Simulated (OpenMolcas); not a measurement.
**C2H5F (SMILES CCF) at Slater/def2-TZVP**

We compute energy and gradient of C2H5F. 

The results are computed with OpenMolcas 26.06.

9 further runs of the same task are left out: 9 set aside as unsound or not needed.

## Step 1: Starting point

C2H5F: 8 atoms, total charge 0, spin state singlet. SMILES: `CCF`. The shape is that of a PBE0-D4/def2-TZVP optimisation.

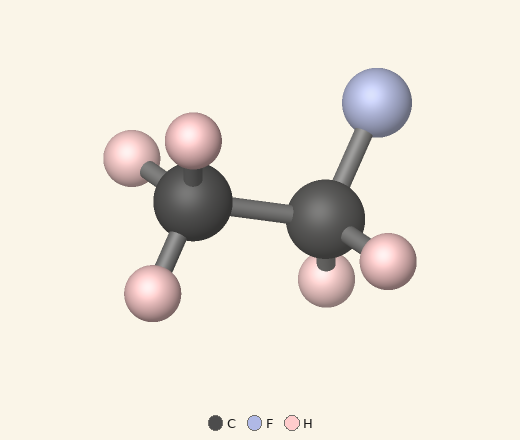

Viewed from a chosen angle; carbon dark grey, fluorine light blue, hydrogen pink.

## Step 2: Energy and forces at Slater/def2-TZVP

job.inp

```
>>> EXPORT MOLCAS_PRINT=2

&gateway
 baslib
 $CurrDir
 coord
 8
 bohr
 C     -0.81579477     1.07128574    -0.50002153
 C      0.71507237    -1.13213492     0.43558187
 F      3.14318146    -0.35224495     1.03273533
 H     -2.72857555     0.44862098    -0.96867361
 H      0.03514891     1.88689154    -2.19283820
 H     -0.94542998     2.53790219     0.94448512
 H      0.87683292    -2.61065664    -1.00117690
 H     -0.10639158    -1.95775627     2.14446121
 basis
 def2-TZVP
 group
 NoSym

&seward

&scf
 ksdft
 HFS
 thresholds
 1e-09 1e-06 1e-06 1e-05
 prorbitals
 0

&alaska
```

The basis set def2-TZVP is read from a file made from the Basis Set Exchange's data (not shown).

Launch:

```bash
$ export MOLCAS_MEM=1860
$ pymolcas job.inp > job.log
```

Q: Predict the results. Wanted: total energy; dipole moment; HOMO energy; LUMO energy; HOMO–LUMO gap; largest force on an atom.

**Answer.** As computed:

Level: Slater/def2-TZVP.

| quantity | value |
| --- | --- |
| total energy | -176.04675 Eh |
| dipole moment | 1.75 D |
| HOMO energy | -6.36 eV |
| LUMO energy | 1.35 eV |
| HOMO–LUMO gap | 7.71 eV |
| largest force on an atom | 0.921 eV/Å |

What this shows: The largest force is 0.92 eV/Å: the shape isn't a stationary point for this species at this level. The measured dipole moment is 1.96 D (NIST CCCBDB); the computed value is 0.21 D (11 %) too low.

**Sources of the measured values.**

NIST CCCBDB quotes, for the gas: dipole moment 1.96 D.

Time and hardware: the OpenMolcas run behind this (8 atoms in its input) needed 23 s (wall time) on one thread of Arm Neoverse V2. The host was shared with other jobs, which can slow a run.
